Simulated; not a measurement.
# Al₂H (doublet): inputs that go wrong at angle Al2–Al1–H3 = 107.6°

2 inputs are run for Al₂H (doublet) as typed; the log has to tell whether the result can be used and what must change.

Program: an electronic-structure code, Gaussian basis. Level of theory: the settings change from run to run. These are calculated values, not measurements.

## Step 1: The geometry

The geometry derives from a PBE0/def2-TZVP stationary point (not a proven minimum). One angle is set to the value named; bond lengths are kept.

3 atoms, charge 0, spin multiplicity 2.

Atoms are counted from 1 here; the program's logs count them from 0.

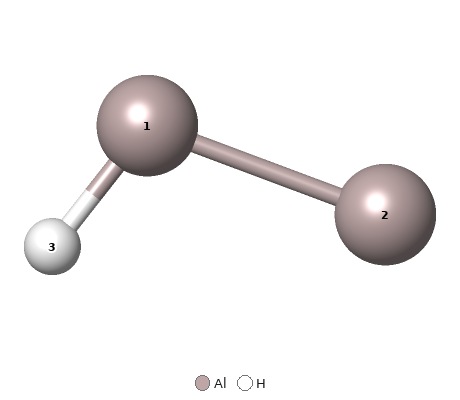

The geometry (aluminium light grey, hydrogen white); atoms are numbered from 1 in the order of the file.

## Step 2: Try 1

Input file in.yaml:

```yaml
crystal:
  periodic: [false, false, false]
  atoms:
    - {symbol: Al, position_ang: [-0.793548, 0.000000, 1.036328]}
    - {symbol: Al, position_ang: [0.787467, 0.000000, -1.123854]}
    - {symbol: H, position_ang: [0.162779, 0.000000, 2.342983]}
basis:
  gaussian: {orbitals: STO-3G, point_charges: [{charge: 1.00, position_ang: [3.299, -0.353, 0.671]}]}
magnetization: {spin_polarized: false, initial_magnetization: 1}
correlation: {active_space: {ras: {orbitals: [13, 1, 5], electrons: 28, max_holes: 2, max_particles: 2}, fixed_orbitals: true}}
```

On the command line:

```bash
> dft run in.yaml --threads 1 --pin off --events-out ev --progress --plain --max-ram 2393MiB
```

The log of the run:

```text
Functional definition: HF
  name "HF"
  cite "Fock, Z. Phys. 61, 126 (1930) doi:10.1007/BF01340294"
  parent pbe
  exchange = exact_x
  correlation = 0
194 factors; integrals over basis functions are off by at most 1.5e-4 eV
mean field evaluation 1: about -13017.0008 eV, gradient 1.0e1 eV
mean field evaluation 2: about -13017.0093 eV, gradient 1.0e1 eV
mean field evaluation 4: about -13017.9871 eV, gradient 1.1e0 eV
mean field evaluation 8: about -13018.0776 eV, gradient 3.3e-1 eV
mean field evaluation 16: about -13018.0786 eV, gradient 4.9e-7 eV
mean field evaluation 32: about -13018.0141 eV, gradient 1.9e0 eV
mean field evaluation 64: about -13018.0322 eV, gradient 4.4e-1 eV
mean field -13018.07855990 eV, -478.4055631058 hartree, gradient 4.9e-7 eV, S^2 0.750000; 5 other end points of the search recorded, 0 dependent functions left out
reference -13018.07855990 eV, -478.4055631058 hartree; 14, 13 occupied and 5, 6 virtual orbitals, 194 factors
Error: 28 electrons in 19 orbitals form no window around the highest filled level of the reference
```

Run time: 0.21 s. Hardware: 1 thread of Arm Neoverse V1, shared host.

What is wrong: The run stopped with an error. The electron count of the restricted space is wrong. To mend it, count the correlated electrons again.

## Step 3: Try 2

Input file in.yaml:

```yaml
crystal:
  periodic: [false, false, false]
  atoms:
    - {symbol: Al, position_ang: [-0.793548, 0.000000, 1.036328]}
    - {symbol: Al, position_ang: [0.787467, 0.000000, -1.123854]}
    - {symbol: H, position_ang: [0.162779, 0.000000, 2.342983]}
basis:
  gaussian: {orbitals: "6-31++G**"}
magnetization: {spin_polarized: false, initial_magnetization: 1}
correlation: {method: fic_mrcisd_q, electrons: outside_noble_gas, active_space: {window: {electrons: 3, orbitals: 3}, places: [1, 2]}}
accuracy: high
```

The command is unchanged.

The log of the run:

```text
Error: invalid value for `correlation.active_space`: name one of window, places and ras
```

Wall time 0.03 s (1 thread of Arm Neoverse V1, shared host).

**Diagnosis.** The run was refused. The active space is defined twice. Fix: keep one definition.

## Step 4: How the runs ended

| try | level | ended | cause | time |
| --- | --- | --- | --- | --- |
| 1 | CISD/STO-3G | stopped by an error | the electron count of the restricted space is wrong | 0.21 s |
| 2 | MRCISD+Q(3,3)/6-31++G** | refused | the active space is defined twice | 0.03 s |

1 stopped by an error, 1 refused.
